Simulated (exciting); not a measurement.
# Core excitons at the K L₂,₃ edge of KBr, part 2 of 3

Aim: the K L₂,₃ absorption edge of KBr with the electron–hole interaction treated explicitly, and what each term of the kernel does.

exciting sodium; X-ray absorption, core-level Bethe-Salpeter equation, exchange and statically screened direct term, Tamm-Dancoff, all-electron LAPW+lo LDA, spinor conduction states.

So far. Step 3 (A richer basis for the empty states): Against the first ground state the total energy moves by -5 meV an atom and the gap by -0.01 eV.

### 4. Screening, kernels and BSE for K atom 2

The absorber has 6 Br at 3.30 Å (octahedral, site symmetry m-3m).

input.xml reads:

```
<input>
  <title>KBr</title>
  <structure speciespath="." autormt="false" epslat="1.0e-5">
    <crystal>
      <basevect>0.0000000000 6.2360962101 6.2360962101</basevect>
      <basevect>6.2360962101 0.0000000000 6.2360962101</basevect>
      <basevect>6.2360962101 6.2360962101 0.0000000000</basevect>
    </crystal>
    <species speciesfile="Br.xml" rmt="2.300">
      <atom coord="0.5000000000 0.5000000000 0.5000000000"/>
    </species>
    <species speciesfile="K.xml" rmt="2.464">
      <atom coord="0.0000000000 0.0000000000 0.0000000000"/>
    </species>
  </structure>
  <groundstate do="skip" xctype="LDA_PW" ngridk="4 4 4" rgkmax="7" gmaxvr="14" nempty="8" swidth="0.001" maxscl="100" epsengy="1e-5">
    <spin spinorb="true"/>
  </groundstate>
  <xs xstype="BSE" ngridk="2 2 2" ngridq="2 2 2" vkloff="0.097 0.273 0.493" rgkmax="7" nempty="21" gqmax="4.5" lmaxapwwf="5" lmaxemat="3" broad="0.00919" tevout="true">
    <energywindow intv="9.676 10.737" points="346"/>
    <screening screentype="full" nempty="57"/>
    <BSE xas="true" xasspecies="2" xasatom="1" xasedge="L23" bsetype="singlet" nstlxas="1 34"/>
    <qpointset>
      <qpoint>0 0 0</qpoint>
    </qpointset>
    <plan>
      <doonly task="xsgeneigvec"/>
      <doonly task="writepmatxs"/>
      <doonly task="scrgeneigvec"/>
      <doonly task="scrwritepmat"/>
      <doonly task="screen"/>
      <doonly task="scrcoulint"/>
    </plan>
  </xs>
</input>
```

input.xml for the exchange start (cutoff and plan only) reads:

```
  gqmax="4.4"
  <plan>
    <doonly task="exccoulint"/>
  </plan>
```

input.xml for the last start (plan only) reads:

```
  <plan>
    <doonly task="bse"/>
  </plan>
```

Run with:

```
> OMP_NUM_THREADS=1 mpirun -n 8 exciting
> OMP_NUM_THREADS=1 mpirun -n 8 exciting
> OMP_NUM_THREADS=8 exciting
```

Numbers of over 12 decimals in the logs are rounded to 6 here.

Log:

```text
| EXCITING SODIUM started for task xsgeneigvec ( 301)                          =
One-shot GS runs for BSE calculations
One-shot GS runs for k+qmt/2 grids
Info(xsgeneigvec): Generating eigenvectors for Q-point      1
Info(xsgeneigvec): Generation of eigenvectors finished
| EXCITING SODIUM started for task writepmatxs ( 320)                          =
Info(writepmatxs): Momentum matrix elements finished
| EXCITING SODIUM started for task scrgeneigvec ( 401)                         =
One-shot GS runs for BSE calculations
One-shot GS runs for k+qmt/2 grids
Info(xsgeneigvec): Generating eigenvectors for Q-point      1
Using screening GS parameters.
Info(xsgeneigvec): Generation of eigenvectors finished
| EXCITING SODIUM started for task scrwritepmat ( 420)                         =
Info(writepmatxs): Momentum matrix elements finished
Info(scrwritepmat): Momentum matrix elements for screening finished
| EXCITING SODIUM started for task screen ( 430)                               =
Info(screenlauncher): Calculating screening for unshifted q-grid.
Info(screenlauncher): Number of q points:       3
Info(screenlauncher): lowest (partially)  unoccupied state:     27
Info(screenlauncher): highest (partially) occupied state  :     26
Info(screenlauncher): number of occupied states considered:   26
Info(screenlauncher): number of unoccupied states considered:  116
Warning(genparidxran): number of processors exceeds size of set
  parallelization type : q
  size of set	       :      3
  number of processors :      8
Info(screenlauncher): Starting loop over q-points
Info(screenlauncher): Screening for unshifted q-grid finished
Info(screenlauncher): Screening finished
| EXCITING SODIUM started for task scrcoulint ( 440)                           =
Info(scrcoulintlauncher): Setting up screened Coulomb interaction matrix W.
Info(scrcoulintlauncher): Using momentum transfer vectors from list :   1 to  1
Info(scrcoulintlauncher): Calculating screened Coulomb interaction matrix W
Info(scrcoulintlauncher): Momentum transfer list index: iqmt=  1
Info(scrcoulintlauncher): Momentum transfer: vqmtl=   0.000   0.000   0.000
Info(scrcoulintlauncher): Calculating RR block of W
Info(scrcoulint): Inspecting occupations...
Info(setranges_modxs): Number of non-reduced k-points:        8
Info(setranges_modxs): Number of states considered:       70
Info(setranges_modxs): Number of (partially) occupied states:       10
Info(setranges_modxs): Highest (partially) occupied states:       26
Info(setranges_modxs): Number of (partially) unoccupied states:       44
Info(setranges_modxs): Lowest (partially) unoccupied states:       27
Info(scrcoulint): Selecting transitions...
Info(select_transitions): Inspecting transitions in the  band interval:
  lowest occupied state:   5
  highest occupied state:  10
  lowest unoccupied state:  27
  highest unoccupied state:  60
  Opening gap with a scissor of:      0.000/H      0.000/eV
Info(select_transitions): Number of participating transitions:    1632
Info(scrcoulint): Size of file SCCLI will be about     0.022325 GB
Info(scrcoulint): Using q-grid
Info(scrcoulint): Number of reduced q-points:      3
Info(scrcoulint): Number of non-reduced q-points:      8
Warning(genparidxran): number of processors exceeds size of set
  parallelization type : q
  size of set	       :      3
  number of processors :      8
Info(scrcoulint): Calculating W(G1,G2,qr) fourier coefficients
Info(scrcoulint): Calculating W matrix elements
Info(scrcoulintlauncher): Screened coulomb interaction finished for iqmt=   1
| EXCITING SODIUM started for task exccoulint ( 441)                           =
Info(exccoulintlauncher): Setting up exchange interaction matrix V.
Info(exccoulintlauncher): Using momentum transfer vectors from list :   1 to  1
Info(exccoulintlauncher):Calculating exchange interaction matrix V
Info(exccoulintlauncher): Momentum transfer list index: iqmt=  1
Info(exccoulintlauncher): Momentum transfer: vqmtl=   0.000   0.000   0.000
Info(exccoulintlauncher): Calculating RR block of V
Info(exccoulint): Inspecting occupations...
Info(setranges_modxs): Number of non-reduced k-points:        8
Info(setranges_modxs): Number of states considered:       70
Info(setranges_modxs): Number of (partially) occupied states:       10
Info(setranges_modxs): Highest (partially) occupied states:       26
Info(setranges_modxs): Number of (partially) unoccupied states:       44
Info(setranges_modxs): Lowest (partially) unoccupied states:       27
Info(exccoulint): Selecting transitions...
Info(select_transitions): Inspecting transitions in the  band interval:
  lowest occupied state:   5
  highest occupied state:  10
  lowest unoccupied state:  27
  highest unoccupied state:  60
  Opening gap with a scissor of:      0.000/H      0.000/eV
Info(select_transitions): Number of participating transitions:    1632
Info(exccoulint): Size of file EXCLI will be about     0.022325 GB
Info(exccoulint): Generating plane wave matrix elements for momentum transfer iqmt=   1
  Timing (in seconds)	   :    2131.395
Info(exccoulint): Generating V matrix elements
Info(exccoulint): Zeroing Coulomb potential at G+qmt index:  1
Info(exccoulintlauncher): Exchange interaction finished for iqmt=   1
| EXCITING SODIUM started for task bse ( 445)                                  =
Info(bselauncher): Init time:    0.549473
Info(bselauncher): Setting up and diagonalizing BSE Hamiltonian.
Info(bselauncher): Using momentum transfer vectors from list :   1 to  1
Info(bselauncher): Distributing qmt-points over   1 processes.
Info(bselauncher): BSE type: singlet
Info(bselauncher): Momentum transfer list index: iqmt=  1
Info(bselauncher): Momentum transfer: vqmtl=   0.000   0.000   0.000
Info(bse): Inspecting occupations...
Info(setranges_modxs): Number of non-reduced k-points:        8
Info(setranges_modxs): Number of states considered:       70
Info(setranges_modxs): Number of (partially) occupied states:       10
Info(setranges_modxs): Highest (partially) occupied states:       26
Info(setranges_modxs): Number of (partially) unoccupied states:       44
Info(setranges_modxs): Lowest (partially) unoccupied states:       27
Info(select_transitions): Inspecting transitions in the  band interval:
  lowest occupied state:   5
  highest occupied state:  10
  lowest unoccupied state:  27
  highest unoccupied state:  60
  Opening gap with a scissor of:      0.000/H      0.000/eV
Info(select_transitions): Number of participating transitions:    1632
Info(bse): Selecting transitions...
Info(bse):bsegap (eV):   276.322399
Info(bse): Assembling BSE matrix
  RR/RA blocks of global BSE-Hamiltonian:
  Size of the Hamiltonian:    1632
  Number of k-points:       8
  Distributing matrix to   1 processes
  Local matrix shape   1632 x  1632
Info(bse): max local RAM needed for BSE matrices ~     0.039688 GB
Info(setup_bse_block): Setting up RR part of hamiltonian
Info(setup_bse_block): Singlet spin state
Info(bse): Diagonalizing RR Hamiltonian (TDA)
Info(bse): Invoking Lapack routine ZHEEVR
      1632 eigen solutions found in the interval:
         i1=       1 i2=    1632
Info(bse): Writing excition energies and oscillator strengths to text file.
Info(makespectrum_dist): Making spectrum using formula for coupling with time reversed AR basis.
Info(makespectrum_dist): Using formalism for vanishing momentum transfer.
Info(writederived): Writing quantities derived from the macroscopic dielectric function.
Info(bselauncher): Spectrum finished for iqmt=  1
Info(bselauncher): All done for BSE type singlet
```

Run time: 37 min. Hardware: 8 MPI ranks of Arm Neoverse V1, shared host.

WARNINGS.OUT says: Warning(modbse): BSE calculation of spin-unpolarized systems is experimental.

Wall time by task: xsgeneigvec 4.6 s, writepmatxs 3.3 s, scrgeneigvec 3.5 s, scrwritepmat 1.9 s, screen 46 s, scrcoulint 19 s, exccoulint 36 min, bse 2.4 s.

The K L₂,₃ spectrum of K atom 2 (energy from the Kohn–Sham onset, core level to the lowest empty state found on the meshes used, 275.29 eV; the ground-state mesh sets it, and the shifted mesh has its lowest transition 1.03 eV above it; Im ε scaled to the maximum of the singlet run; cut below the end of the band set):

```csv
E (eV),Im ε
-4.00,0.01
-3.75,0.02
-3.50,0.02
-3.25,0.03
-3.00,0.03
-2.75,0.05
-2.50,0.07
-2.25,0.12
-2.00,0.24
-1.75,0.36
-1.50,0.49
-1.25,0.90
-1.00,0.80
-0.75,0.35
-0.50,0.17
-0.25,0.12
0.00,0.10
0.25,0.10
0.50,0.12
0.75,0.20
1.00,0.38
1.25,0.44
1.50,0.67
1.75,0.66
2.00,0.40
2.25,0.23
2.50,0.14
2.75,0.11
3.00,0.10
3.25,0.09
3.50,0.08
3.75,0.09
4.00,0.10
4.25,0.10
4.50,0.10
4.75,0.11
5.00,0.11
5.25,0.10
5.50,0.08
5.75,0.07
6.00,0.06
6.25,0.06
6.50,0.05
6.75,0.05
7.00,0.05
7.25,0.05
7.50,0.07
7.75,0.09
8.00,0.10
8.25,0.08
8.50,0.06
8.75,0.05
9.00,0.05
9.25,0.05
9.50,0.04
9.75,0.04
10.00,0.06
10.25,0.07
10.50,0.09
10.75,0.12
11.00,0.10
11.25,0.08
11.50,0.07
11.75,0.07
12.00,0.06
12.25,0.04
12.50,0.04
12.75,0.04
13.00,0.05
13.25,0.06
13.50,0.06
13.75,0.06
14.00,0.05
14.25,0.04
14.50,0.04
```

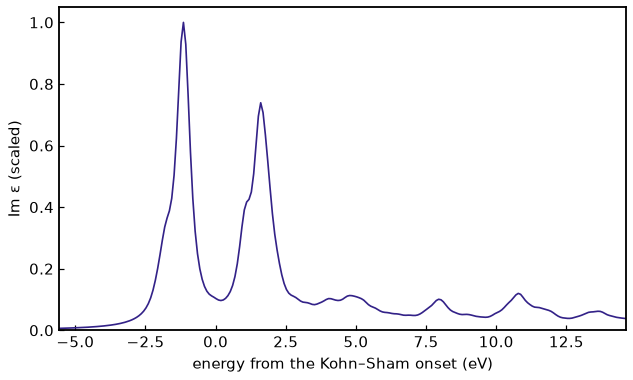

The K L₂,₃ edge of K atom 2.

Maxima (height): -1.1 eV (1.00), 1.6 eV (0.74), 7.9 eV (0.10) and 10.8 eV (0.12).

The Hamiltonian has 1632 rows. The lowest groups of eigenvalues and the brightest ones, on the scale above (the program counts from the shifted mesh's onset, 1.03 eV higher). Core spinors bring spin-forbidden partners, so dark means forbidden by spin or by symmetry, and the shifted mesh splits states that symmetry would keep together:

| energy (eV) | states within 10 meV | relative strength |
| --- | --- | --- |
| -2.167 | 1 | dark |
| -2.136 | 1 | 0.013 |
| -2.100 | 2 | 0.058 |
| -2.045 | 4 | 0.0012 |
| -2.033 | 3 | 0.010 |
| -2.003 | 2 | 0.0011 |
| -1.221 | 1 | 1.00 |
| -1.178 | 1 | 0.80 |
| -1.124 | 1 | 0.98 |
| -1.036 | 1 | 0.48 |
| 1.023 | 2 | 0.41 |
| 1.600 | 1 | 0.43 |
| 1.642 | 1 | 0.62 |

### 5. Independent particles

input.xml: that of step 4 with these lines changed.

```diff
@@ -21,3 +21,3 @@
     <screening screentype="full" nempty="57"/>
-    <BSE xas="true" xasspecies="2" xasatom="1" xasedge="L23" bsetype="singlet" nstlxas="1 34"/>
+    <BSE xas="true" xasspecies="2" xasatom="1" xasedge="L23" bsetype="IP" nstlxas="1 34"/>
     <qpointset>
@@ -26,8 +26,3 @@
     <plan>
-      <doonly task="xsgeneigvec"/>
-      <doonly task="writepmatxs"/>
-      <doonly task="scrgeneigvec"/>
-      <doonly task="scrwritepmat"/>
-      <doonly task="screen"/>
-      <doonly task="scrcoulint"/>
+      <doonly task="bse"/>
     </plan>
```

Run with:

```
> OMP_NUM_THREADS=8 exciting
```

Log:

```text
| EXCITING SODIUM started for task bse ( 445)                                  =
Info(bselauncher): Init time:    0.543189
Info(bselauncher): Setting up and diagonalizing BSE Hamiltonian.
Info(bselauncher): Using momentum transfer vectors from list :   1 to  1
Info(bselauncher): Distributing qmt-points over   1 processes.
Info(bselauncher): BSE type: IP
Info(bselauncher): Momentum transfer list index: iqmt=  1
Info(bselauncher): Momentum transfer: vqmtl=   0.000   0.000   0.000
Info(bse): Inspecting occupations...
Info(setranges_modxs): Number of non-reduced k-points:        8
[...]
highest unoccupied state:  60
  Opening gap with a scissor of:      0.000/H      0.000/eV
Info(select_transitions): Number of participating transitions:    1632
Info(bse): Selecting transitions...
Info(bse):bsegap (eV):   276.322399
Info(bse): IP requested, nothing much to do
Info(bse): Writing excition energies and oscillator strengths to text file.
Info(makespectrum_dist): Making spectrum using formula for coupling with time reversed AR basis.
Info(makespectrum_dist): Using formalism for vanishing momentum transfer.
Info(writederived): Writing quantities derived from the macroscopic dielectric function.
Info(bselauncher): Spectrum finished for iqmt=  1
Info(bselauncher): All done for BSE type IP
```

The job ended after 1.5 s (8 threads).

Maxima (height): 5.6 eV (0.25), 6.9 eV (0.31), 7.9 eV (0.32), 10.0 eV (0.33) and 13.6 eV (0.28); 2 lower ones aren't listed. The spectrum differs from the singlet run by 108 % r.m.s. The highest maximum lies at 10.0 eV (0.33), against -1.1 eV (1.00).

### 6. Exchange alone

input.xml: that of step 5 with these lines changed.

```diff
@@ -21,3 +21,3 @@
     <screening screentype="full" nempty="57"/>
-    <BSE xas="true" xasspecies="2" xasatom="1" xasedge="L23" bsetype="IP" nstlxas="1 34"/>
+    <BSE xas="true" xasspecies="2" xasatom="1" xasedge="L23" bsetype="RPA" nstlxas="1 34"/>
     <qpointset>
```

Run with:

```
> OMP_NUM_THREADS=8 exciting
```

Log:

```text
| EXCITING SODIUM started for task bse ( 445)                                  =
Info(bselauncher): Init time:    0.551358
Info(bselauncher): Setting up and diagonalizing BSE Hamiltonian.
Info(bselauncher): Using momentum transfer vectors from list :   1 to  1
Info(bselauncher): Distributing qmt-points over   1 processes.
Info(bselauncher): BSE type: RPA
Info(bselauncher): Momentum transfer list index: iqmt=  1
Info(bselauncher): Momentum transfer: vqmtl=   0.000   0.000   0.000
Info(bse): Inspecting occupations...
Info(setranges_modxs): Number of non-reduced k-points:        8
[...]
Info(setup_bse_block): Setting up RR part of hamiltonian
Info(setup_bse_block): Using RPA approximation
Info(bse): Diagonalizing RR Hamiltonian (TDA)
Info(bse): Invoking Lapack routine ZHEEVR
      1632 eigen solutions found in the interval:
         i1=       1 i2=    1632
Info(bse): Writing excition energies and oscillator strengths to text file.
Info(makespectrum_dist): Making spectrum using formula for coupling with time reversed AR basis.
Info(makespectrum_dist): Using formalism for vanishing momentum transfer.
Info(writederived): Writing quantities derived from the macroscopic dielectric function.
Info(bselauncher): Spectrum finished for iqmt=  1
Info(bselauncher): All done for BSE type RPA
```

Wall time 3 s (8 threads).

Maxima (height): 5.7 eV (0.16), 7.0 eV (0.20), 8.1 eV (0.27), 10.2 eV (0.32) and 13.8 eV (0.36). Against the independent-particle run the r.m.s. difference is 32 %. The highest maximum lies at 13.8 eV (0.36), against 10.0 eV (0.33).

### 7. Direct term alone

input.xml: that of step 6 with these lines changed.

```diff
@@ -21,3 +21,3 @@
     <screening screentype="full" nempty="57"/>
-    <BSE xas="true" xasspecies="2" xasatom="1" xasedge="L23" bsetype="RPA" nstlxas="1 34"/>
+    <BSE xas="true" xasspecies="2" xasatom="1" xasedge="L23" bsetype="triplet" nstlxas="1 34"/>
     <qpointset>
```

Run with:

```
> OMP_NUM_THREADS=8 exciting
```

Log:

```text
| EXCITING SODIUM started for task bse ( 445)                                  =
Info(bselauncher): Init time:    0.545299
Info(bselauncher): Setting up and diagonalizing BSE Hamiltonian.
Info(bselauncher): Using momentum transfer vectors from list :   1 to  1
Info(bselauncher): Distributing qmt-points over   1 processes.
Info(bselauncher): BSE type: triplet
Info(bselauncher): Momentum transfer list index: iqmt=  1
Info(bselauncher): Momentum transfer: vqmtl=   0.000   0.000   0.000
Info(bse): Inspecting occupations...
[...]
Info(setup_bse_block): Setting up RR part of hamiltonian
Info(setup_bse_block): Triplet spin state
Info(bse): Diagonalizing RR Hamiltonian (TDA)
Info(bse): Invoking Lapack routine ZHEEVR
      1632 eigen solutions found in the interval:
         i1=       1 i2=    1632
Info(bse): Writing excition energies and oscillator strengths to text file.
Info(makespectrum_dist): Making spectrum using formula for coupling with time reversed AR basis.
Info(makespectrum_dist): Using formalism for vanishing momentum transfer.
Info(writederived): Writing quantities derived from the macroscopic dielectric function.
Info(bselauncher): Spectrum finished for iqmt=  1
Info(bselauncher): All done for BSE type triplet
```

Run time: 3 s. Hardware: 8 threads.

Maxima (height): -2.1 eV (1.22), 0.9 eV (0.52) and 10.7 eV (0.09). The spectrum differs from the singlet run by 91 % r.m.s. Moving the earlier curve by -0.7 eV leaves 45 %. The highest maximum lies at -2.1 eV (1.22), against -1.1 eV (1.00).

(Part 2 of 3 ends here.)

[Banner, clock and machine lines of the logs are left out without a mark of their own.]

[Logs are printed without paths, hosts, clocks, repeated set-up lines and the standing remarks that a program may print on its own settings, such as how far it seeks lower states.]

[Hosts, paths, dates, database ids (printed as entryN), source tags and the programs' standing remarks are cut or masked in the printed files.]
